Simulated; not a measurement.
# CH9FSi2: geometry relaxation (part 1 of 2)

CH9FSi2, computed with RKS PBE0-D4/def2-TZVP.

The geometry is a transition state displaced along its imaginary mode. The reaction was set up to form Si1–F7 and C2–H6 and to break Si1–C2 and H6–F7 (atoms counted from 1 in the order of the input); sticks are drawn by distance alone. Figures and captions count atoms from 1; the log counts them from 0 in places.

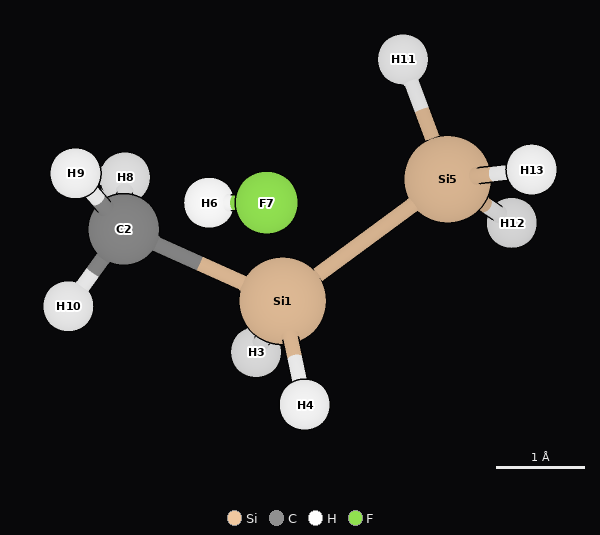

The structure as given in the input (ball-and-stick view, seen at a tilt; atoms are numbered from 1 in the order of the input). Bond lengths as drawn: C–H 1.09 to 1.11 Å, C–Si 1.99 Å, F–H 0.85 Å, H–Si 1.47 to 1.49 Å and Si–Si 2.37 Å.

Summary:

| quantity | value |
| --- | --- |
| outcome | converged |
| total energy | −19647.5715 eV |
| mean-field energy | −19647.3684 eV |
| dispersion energy | −0.2031 eV |
| SCF solution under orbital rotations | stable |
| largest force (length of the vector) at the end | 0.002 eV/Å |
| dipole moment | 2.09 D |
| hardware | 8 threads of Intel Xeon, 31 GiB of memory available, shared host |
| wall time | 50 s (CPU time 5.4 min) |
| peak memory | 0.55 GiB |

The input:
```yaml
crystal:
  periodic: [false, false, false]
  atoms:
    - {symbol: Si, position_ang: [-0.413617, -0.688547, 0.160518]}
    - {symbol: C, position_ang: [-0.438350, 0.769949, 1.510639]}
    - {symbol: H, position_ang: [-1.877835, -0.607141, 0.021600]}
    - {symbol: H, position_ang: [-0.172876, -2.072575, 0.663840]}
    - {symbol: Si, position_ang: [0.386250, -0.236578, -2.026330]}
    - {symbol: H, position_ang: [0.999443, 0.184313, 1.121464]}
    - {symbol: F, position_ang: [1.620437, -0.282394, 0.788904]}
    - {symbol: H, position_ang: [-0.923908, 1.557911, 0.933392]}
    - {symbol: H, position_ang: [0.320685, 1.312039, 2.105012]}
    - {symbol: H, position_ang: [-1.127123, 0.364572, 2.247119]}
    - {symbol: H, position_ang: [0.635988, 1.229686, -2.119323]}
    - {symbol: H, position_ang: [-0.656734, -0.585689, -3.019946]}
    - {symbol: H, position_ang: [1.647639, -0.945446, -2.386891]}
basis:
  gaussian: {orbitals: def2-TZVP}
hamiltonian: {xc: pbe0, dispersion: d4}
relax: {f_tol: 0.005, max_steps: 200}
```

Command:
```bash
dft run in.yaml --threads 8 --pin off --events-out ev --progress --plain --max-ram 19148MiB
```

Log:
```
Functional definition: PBE0
  name "PBE0"
  cite "Adamo & Barone, J. Chem. Phys. 110, 6158 (1999) doi:10.1063/1.478522"
  cite "Perdew, Burke & Ernzerhof, Phys. Rev. Lett. 77, 3865 (1996) doi:10.1103/PhysRevLett.77.3865"
  parent pbe
  parameter a = 0.25
  parameter kappa = 0.804
  parameter beta = 0.06672455060314922
  exchange = (1 - a)*pbe_x(kappa = kappa, mu = beta*pi^2/3) + a*exact_x
  correlation = pbe_c(beta = beta)
1268 factors; their error is unknown
mean field evaluation 1: about -19640.3307 eV, gradient 5.1e1 eV
mean field evaluation 2: about -19638.4725 eV, gradient 5.7e1 eV
mean field evaluation 4: about -19645.5937 eV, gradient 1.6e0 eV
mean field evaluation 8: about -19645.5987 eV, gradient 1.2e-2 eV
mean field evaluation 16: about -19645.6696 eV, gradient 2.4e-5 eV
mean field -19645.66958359 eV, -721.9650408840 hartree, gradient 2.4e-5 eV, S^2 0.000000; 0 other end points of the search recorded, 0 dependent functions left out
the calculation of the forces begins
reference -19645.66961885 eV, -721.9650421794 hartree; 26, 26 occupied and 164, 164 virtual orbitals, 1268 factors
relax step   1: F+E_penalty+E_count = -19645.88770823 eV  Δ(F+E_penalty+E_count) = +0.000e0 eV  max|allowed force component| = 7.712e0 eV/Å  Δτ_max = 0.0000 Å  (27 SCF iters, accepted)
these checks for a lower state are left out or cut short: starts, cluster_reference, orbital_swaps, neighbouring_geometries, increment
1268 factors; their error is unknown
mean field -19646.59397117 eV, -721.9990115009 hartree, gradient 9.4e-6 eV, S^2 0.000000; 0 other end points of the search recorded, 0 dependent functions left out
[... from here on the field's lines of each further geometry are left out, up to the last ...]
relax step   2: F+E_penalty+E_count = -19646.81336512 eV  Δ(F+E_penalty+E_count) = -9.257e-1 eV  max|allowed force component| = 1.409e0 eV/Å  Δτ_max = 0.1751 Å  (29 SCF iters, accepted)
relax step   3: F+E_penalty+E_count = -19647.14226591 eV  Δ(F+E_penalty+E_count) = -3.289e-1 eV  max|allowed force component| = 8.938e-1 eV/Å  Δτ_max = 0.1951 Å  (29 SCF iters, accepted)
relax step   4: F+E_penalty+E_count = -19647.28583417 eV  Δ(F+E_penalty+E_count) = -1.436e-1 eV  max|allowed force component| = 9.543e-1 eV/Å  Δτ_max = 0.1933 Å  (29 SCF iters, accepted)
relax step   5: F+E_penalty+E_count = -19647.35976546 eV  Δ(F+E_penalty+E_count) = -7.393e-2 eV  max|allowed force component| = 7.835e-1 eV/Å  Δτ_max = 0.1938 Å  (29 SCF iters, accepted)
relax step   6: F+E_penalty+E_count = -19647.39045277 eV  Δ(F+E_penalty+E_count) = -3.069e-2 eV  max|allowed force component| = 4.761e-1 eV/Å  Δτ_max = 0.1591 Å  (29 SCF iters, accepted)
relax step   7: F+E_penalty+E_count = -19647.39731997 eV  Δ(F+E_penalty+E_count) = -6.867e-3 eV  max|allowed force component| = 2.626e-1 eV/Å  Δτ_max = 0.1538 Å  (29 SCF iters, accepted)
relax step   8: F+E_penalty+E_count = -19647.40224452 eV  Δ(F+E_penalty+E_count) = -4.925e-3 eV  max|allowed force component| = 9.041e-1 eV/Å  Δτ_max = 0.1299 Å  (29 SCF iters, accepted)
relax step   9: F+E_penalty+E_count = -19647.40229499 eV  Δ(F+E_penalty+E_count) = -5.047e-5 eV  max|allowed force component| = 1.149e0 eV/Å  Δτ_max = 0.1534 Å  (28 SCF iters, accepted)
relax step  10: F+E_penalty+E_count = -19647.44570609 eV  Δ(F+E_penalty+E_count) = -4.341e-2 eV  max|allowed force component| = 1.151e-1 eV/Å  Δτ_max = 0.1989 Å  (27 SCF iters, accepted)
relax step  11: F+E_penalty+E_count = -19647.45716106 eV  Δ(F+E_penalty+E_count) = -1.145e-2 eV  max|allowed force component| = 1.442e-1 eV/Å  Δτ_max = 0.1249 Å  (30 SCF iters, accepted)
relax step  12: F+E_penalty+E_count = -19647.43711895 eV  Δ(F+E_penalty+E_count) = +2.004e-2 eV  max|allowed force component| = 1.334e0 eV/Å  Δτ_max = 0.1960 Å  (29 SCF iters, rejected (line search))
relax step  13: F+E_penalty+E_count = -19647.46766253 eV  Δ(F+E_penalty+E_count) = -1.050e-2 eV  max|allowed force component| = 1.471e-1 eV/Å  Δτ_max = 0.0976 Å  (30 SCF iters, accepted)
relax step  14: F+E_penalty+E_count = -19647.47472280 eV  Δ(F+E_penalty+E_count) = -7.060e-3 eV  max|allowed force component| = 4.002e-1 eV/Å  Δτ_max = 0.0976 Å  (29 SCF iters, accepted)
relax step  15: F+E_penalty+E_count = -19647.48949946 eV  Δ(F+E_penalty+E_count) = -1.478e-2 eV  max|allowed force component| = 2.431e-1 eV/Å  Δτ_max = 0.1499 Å  (29 SCF iters, accepted)
relax step  16: F+E_penalty+E_count = -19647.49654857 eV  Δ(F+E_penalty+E_count) = -7.049e-3 eV  max|allowed force component| = 1.923e-1 eV/Å  Δτ_max = 0.0636 Å  (29 SCF iters, accepted)
relax step  17: F+E_penalty+E_count = -19647.45036115 eV  Δ(F+E_penalty+E_count) = +4.619e-2 eV  max|allowed force component| = 1.847e0 eV/Å  Δτ_max = 0.1933 Å  (35 SCF iters, rejected (line search))
relax step  18: F+E_penalty+E_count = -19647.50742373 eV  Δ(F+E_penalty+E_count) = -1.088e-2 eV  max|allowed force component| = 1.938e-1 eV/Å  Δτ_max = 0.0967 Å  (29 SCF iters, accepted)
relax step  19: F+E_penalty+E_count = -19647.51589522 eV  Δ(F+E_penalty+E_count) = -8.471e-3 eV  max|allowed force component| = 5.215e-1 eV/Å  Δτ_max = 0.0961 Å  (29 SCF iters, accepted)
relax step  20: F+E_penalty+E_count = -19647.52045532 eV  Δ(F+E_penalty+E_count) = -4.560e-3 eV  max|allowed force component| = 4.492e-1 eV/Å  Δτ_max = 0.0313 Å  (30 SCF iters, accepted)
relax step  21: F+E_penalty+E_count = -19647.53368197 eV  Δ(F+E_penalty+E_count) = -1.323e-2 eV  max|allowed force component| = 1.523e-1 eV/Å  Δτ_max = 0.1998 Å  (27 SCF iters, accepted)
relax step  22: F+E_penalty+E_count = -19647.53489490 eV  Δ(F+E_penalty+E_count) = -1.213e-3 eV  max|allowed force component| = 1.268e-1 eV/Å  Δτ_max = 0.0105 Å  (31 SCF iters, accepted)
relax step  23: F+E_penalty+E_count = -19647.53810582 eV  Δ(F+E_penalty+E_count) = -3.211e-3 eV  max|allowed force component| = 5.335e-2 eV/Å  Δτ_max = 0.0432 Å  (29 SCF iters, accepted)
relax step  24: F+E_penalty+E_count = -19647.53835120 eV  Δ(F+E_penalty+E_count) = -2.454e-4 eV  max|allowed force component| = 1.298e-2 eV/Å  Δτ_max = 0.0133 Å  (30 SCF iters, accepted)
relax step  25: F+E_penalty+E_count = -19647.53825425 eV  Δ(F+E_penalty+E_count) = +9.694e-5 eV  max|allowed force component| = 6.137e-2 eV/Å  Δτ_max = 0.0192 Å  (31 SCF iters, rejected (line search))
relax step  26: F+E_penalty+E_count = -19647.53839451 eV  Δ(F+E_penalty+E_count) = -4.331e-5 eV  max|allowed force component| = 1.334e-2 eV/Å  Δτ_max = 0.0088 Å  (31 SCF iters, accepted)
relax step  27: F+E_penalty+E_count = -19647.53840929 eV  Δ(F+E_penalty+E_count) = -1.478e-5 eV  max|allowed force component| = 7.603e-3 eV/Å  Δτ_max = 0.0045 Å  (31 SCF iters, accepted)
relax step  28: F+E_penalty+E_count = -19647.53842568 eV  Δ(F+E_penalty+E_count) = -1.638e-5 eV  max|allowed force component| = 4.864e-3 eV/Å  Δτ_max = 0.0047 Å  (23 SCF iters, accepted)
relax step  29: F+E_penalty+E_count = -19647.53844189 eV  Δ(F+E_penalty+E_count) = -1.622e-5 eV  max|allowed force component| = 5.919e-3 eV/Å  Δτ_max = 0.0051 Å  (22 SCF iters, accepted)
relax step  30: F+E_penalty+E_count = -19647.53846493 eV  Δ(F+E_penalty+E_count) = -2.304e-5 eV  max|allowed force component| = 8.650e-3 eV/Å  Δτ_max = 0.0090 Å  (31 SCF iters, accepted)
relax step  31: F+E_penalty+E_count = -19647.53857710 eV  Δ(F+E_penalty+E_count) = -1.122e-4 eV  max|allowed force component| = 2.796e-2 eV/Å  Δτ_max = 0.0480 Å  (29 SCF iters, accepted)
relax step  32: F+E_penalty+E_count = -19647.53872478 eV  Δ(F+E_penalty+E_count) = -1.477e-4 eV  max|allowed force component| = 5.651e-2 eV/Å  Δτ_max = 0.0586 Å  (29 SCF iters, accepted)
relax step  33: F+E_penalty+E_count = -19647.53906480 eV  Δ(F+E_penalty+E_count) = -3.400e-4 eV  max|allowed force component| = 6.639e-2 eV/Å  Δτ_max = 0.0232 Å  (30 SCF iters, accepted)
relax step  34: F+E_penalty+E_count = -19647.53840934 eV  Δ(F+E_penalty+E_count) = +6.555e-4 eV  max|allowed force component| = 1.773e-1 eV/Å  Δτ_max = 0.1268 Å  (29 SCF iters, rejected (line search))
relax step  35: F+E_penalty+E_count = -19647.54034839 eV  Δ(F+E_penalty+E_count) = -1.284e-3 eV  max|allowed force component| = 6.977e-2 eV/Å  Δτ_max = 0.0619 Å  (30 SCF iters, accepted)
relax step  36: F+E_penalty+E_count = -19647.54195875 eV  Δ(F+E_penalty+E_count) = -1.610e-3 eV  max|allowed force component| = 1.103e-1 eV/Å  Δτ_max = 0.0975 Å  (29 SCF iters, accepted)
relax step  37: F+E_penalty+E_count = -19647.53891887 eV  Δ(F+E_penalty+E_count) = +3.040e-3 eV  max|allowed force component| = 3.217e-1 eV/Å  Δτ_max = 0.1418 Å  (28 SCF iters, rejected (line search))
relax step  38: F+E_penalty+E_count = -19647.53823259 eV  Δ(F+E_penalty+E_count) = +3.726e-3 eV  max|allowed force component| = 1.730e-1 eV/Å  Δτ_max = 0.0708 Å  (29 SCF iters, rejected (line search))
relax step  39: F+E_penalty+E_count = -19647.54444562 eV  Δ(F+E_penalty+E_count) = -2.487e-3 eV  max|allowed force component| = 4.749e-2 eV/Å  Δτ_max = 0.0351 Å  (30 SCF iters, accepted)
relax step  40: F+E_penalty+E_count = -19647.54674042 eV  Δ(F+E_penalty+E_count) = -2.295e-3 eV  max|allowed force component| = 6.911e-2 eV/Å  Δτ_max = 0.0731 Å  (30 SCF iters, accepted)
relax step  41: F+E_penalty+E_count = -19647.54996058 eV  Δ(F+E_penalty+E_count) = -3.220e-3 eV  max|allowed force component| = 1.573e-1 eV/Å  Δτ_max = 0.1097 Å  (29 SCF iters, accepted)
relax step  42: F+E_penalty+E_count = -19647.54943954 eV  Δ(F+E_penalty+E_count) = +5.210e-4 eV  max|allowed force component| = 2.971e-1 eV/Å  Δτ_max = 0.1655 Å  (27 SCF iters, rejected (line search))
relax step  43: F+E_penalty+E_count = -19647.55407338 eV  Δ(F+E_penalty+E_count) = -4.113e-3 eV  max|allowed force component| = 4.962e-2 eV/Å  Δτ_max = 0.0827 Å  (30 SCF iters, accepted)
relax step  44: F+E_penalty+E_count = -19647.55741475 eV  Δ(F+E_penalty+E_count) = -3.341e-3 eV  max|allowed force component| = 3.788e-2 eV/Å  Δτ_max = 0.0815 Å  (29 SCF iters, accepted)
relax step  45: F+E_penalty+E_count = -19647.56091117 eV  Δ(F+E_penalty+E_count) = -3.496e-3 eV  max|allowed force component| = 1.283e-1 eV/Å  Δτ_max = 0.1237 Å  (28 SCF iters, accepted)
relax step  46: F+E_penalty+E_count = -19647.56297458 eV  Δ(F+E_penalty+E_count) = -2.063e-3 eV  max|allowed force component| = 1.477e-1 eV/Å  Δτ_max = 0.0672 Å  (29 SCF iters, accepted)
relax step  47: F+E_penalty+E_count = -19647.56456627 eV  Δ(F+E_penalty+E_count) = -1.592e-3 eV  max|allowed force component| = 2.027e-1 eV/Å  Δτ_max = 0.1018 Å  (29 SCF iters, accepted)
relax step  48: F+E_penalty+E_count = -19647.56229627 eV  Δ(F+E_penalty+E_count) = +2.270e-3 eV  max|allowed force component| = 4.841e-1 eV/Å  Δτ_max = 0.0828 Å  (29 SCF iters, rejected (line search))
relax step  49: F+E_penalty+E_count = -19647.56831732 eV  Δ(F+E_penalty+E_count) = -3.751e-3 eV  max|allowed force component| = 8.926e-2 eV/Å  Δτ_max = 0.0414 Å  (29 SCF iters, accepted)
relax step  50: F+E_penalty+E_count = -19647.56986631 eV  Δ(F+E_penalty+E_count) = -1.549e-3 eV  max|allowed force component| = 1.592e-2 eV/Å  Δτ_max = 0.0596 Å  (29 SCF iters, accepted)
relax step  51: F+E_penalty+E_count = -19647.57042061 eV  Δ(F+E_penalty+E_count) = -5.543e-4 eV  max|allowed force component| = 4.951e-2 eV/Å  Δτ_max = 0.1019 Å  (28 SCF iters, accepted)
relax step  52: F+E_penalty+E_count = -19647.57025788 eV  Δ(F+E_penalty+E_count) = +1.627e-4 eV  max|allowed force component| = 1.646e-1 eV/Å  Δτ_max = 0.0594 Å  (29 SCF iters, rejected (line search))
relax step  53: F+E_penalty+E_count = -19647.57121711 eV  Δ(F+E_penalty+E_count) = -7.965e-4 eV  max|allowed force component| = 1.444e-2 eV/Å  Δτ_max = 0.0209 Å  (30 SCF iters, accepted)
relax step  54: F+E_penalty+E_count = -19647.56773671 eV  Δ(F+E_penalty+E_count) = +3.480e-3 eV  max|allowed force component| = 4.125e-1 eV/Å  Δτ_max = 0.0983 Å  (29 SCF iters, rejected (line search))
relax step  55: F+E_penalty+E_count = -19647.57129223 eV  Δ(F+E_penalty+E_count) = -7.512e-5 eV  max|allowed force component| = 1.175e-2 eV/Å  Δτ_max = 0.0130 Å  (31 SCF iters, accepted)
relax step  56: F+E_penalty+E_count = -19647.57138302 eV  Δ(F+E_penalty+E_count) = -9.079e-5 eV  max|allowed force component| = 2.026e-2 eV/Å  Δτ_max = 0.0233 Å  (30 SCF iters, accepted)
relax step  57: F+E_penalty+E_count = -19647.57141263 eV  Δ(F+E_penalty+E_count) = -2.961e-5 eV  max|allowed force component| = 2.470e-2 eV/Å  Δτ_max = 0.0067 Å  (31 SCF iters, accepted)
relax step  58: F+E_penalty+E_count = -19647.57142903 eV  Δ(F+E_penalty+E_count) = -1.639e-5 eV  max|allowed force component| = 2.152e-2 eV/Å  Δτ_max = 0.0098 Å  (31 SCF iters, accepted)
relax step  59: F+E_penalty+E_count = -19647.57143720 eV  Δ(F+E_penalty+E_count) = -8.175e-6 eV  max|allowed force component| = 1.528e-2 eV/Å  Δτ_max = 0.0053 Å  (31 SCF iters, accepted)
relax step  60: F+E_penalty+E_count = -19647.57144155 eV  Δ(F+E_penalty+E_count) = -4.343e-6 eV  max|allowed force component| = 8.806e-3 eV/Å  Δτ_max = 0.0011 Å  (21 SCF iters, accepted)
the calculation of the forces begins
reference -19647.36839719 eV, -722.0274711321 hartree; 26, 26 occupied and 164, 164 virtual orbitals, 1268 factors
relax step  61: F+E_penalty+E_count = -19647.57144477 eV  Δ(F+E_penalty+E_count) = -3.225e-6 eV  max|allowed force component| = 1.575e-3 eV/Å  Δτ_max = 0.0018 Å  (21 SCF iters, accepted)
1268 factors; their error is unknown
mean field evaluation 448: about -19647.3684 eV, gradient 4.3e-4 eV
```

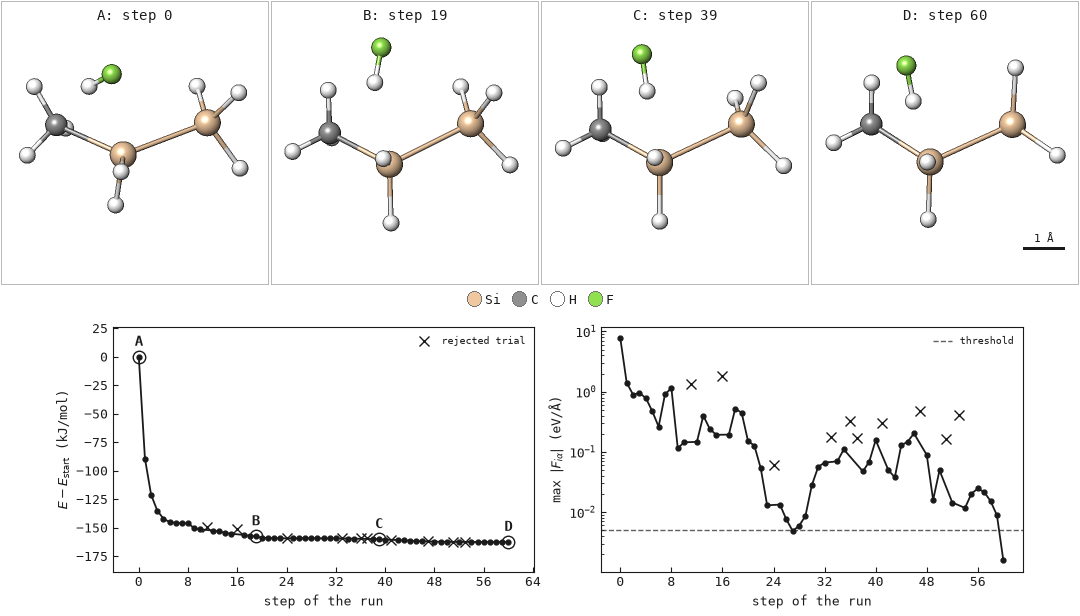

Frames of the relaxation (ball-and-stick view, seen at a tilt) above the curves, on which the letters mark them (the first geometry is step 0 here and step 1 in the log).

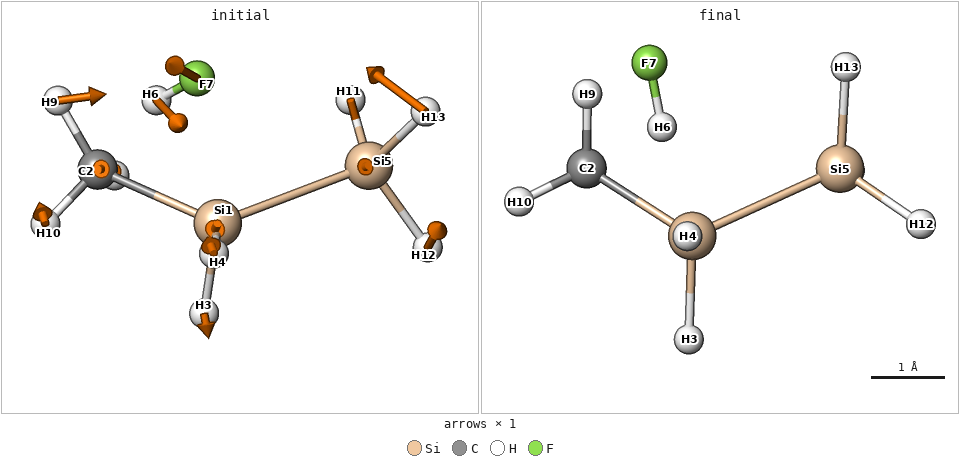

Before (left) and after (right) the relaxation, at one scale (ball-and-stick view, seen at a tilt). The orange arrows give the displacements, at true length. After 60 geometry steps the energy has fallen by 162.5 kJ/mol. The largest force component goes from 7.7 to 0.0016 eV/Å. The line search rejected the trial steps at points 11, 16, 24, 33, 36, 37, 41, 47 and more (counted from 0) and went back. The largest move after the best rigid fit is that of H6, 1.65 Å. By element the largest moves are H 1.65 Å, F 1.29 Å, Si 0.46 Å, C 0.35 Å. Among the contacts that change: Si1–C2 1.988 → 1.871 Å, H6–F7 0.845 → 0.928 Å, Si1–Si5 2.372 → 2.340 Å, Si1–H3 1.473 → 1.489 Å. Among the angles that change: Si1–C2–H9 135.7° → 110.5°, C2–Si1–H3 90.6° → 111.4°, Si1–C2–H8 100.1° → 110.5°. (Atoms are counted from 1 in the order of the input.)

```
mean field -19647.36836165 eV, -722.0274698259 hartree, gradient 2.1e-5 eV, S^2 0.000000; 1 other end points of the search recorded, 0 dependent functions left out
the calculation of the forces begins
reference -19647.36839719 eV, -722.0274711321 hartree; 26, 26 occupied and 164, 164 virtual orbitals, 1268 factors
Total energy: -19647.57148032 eV, -722.0349342993 hartree
Atom 0 at    -0.732076    -0.457429     0.104444 Å, force     0.001212     0.001049     0.000661 eV/Å
Atom 1 at    -0.579006     0.973037     1.301397 Å, force    -0.001303    -0.000079    -0.000365 eV/Å
Atom 2 at    -2.143193    -0.916516    -0.015960 Å, force    -0.000112     0.000031     0.000436 eV/Å
Atom 3 at     0.015328    -1.644205     0.650681 Å, force    -0.000921    -0.000053    -0.000585 eV/Å
Atom 4 at     0.142984     0.024432    -2.011445 Å, force    -0.000683    -0.000031     0.001014 eV/Å
Atom 5 at     1.568272    -1.281662     1.250987 Å, force     0.001575     0.000314     0.000584 eV/Å
Atom 6 at     2.377807    -0.901940     1.500820 Å, force    -0.001318    -0.000486    -0.000183 eV/Å
Atom 7 at    -1.119804     1.845153     0.927414 Å, force     0.000555    -0.001493    -0.000498 eV/Å
Atom 8 at     0.469153     1.248034     1.435616 Å, force    -0.000506     0.000226     0.000741 eV/Å
Atom 9 at    -0.991917     0.707362     2.276922 Å, force     0.001095     0.000411    -0.000376 eV/Å
Atom 10 at    -0.605940     1.159029    -2.617402 Å, force    -0.000428     0.000681    -0.000458 eV/Å
```
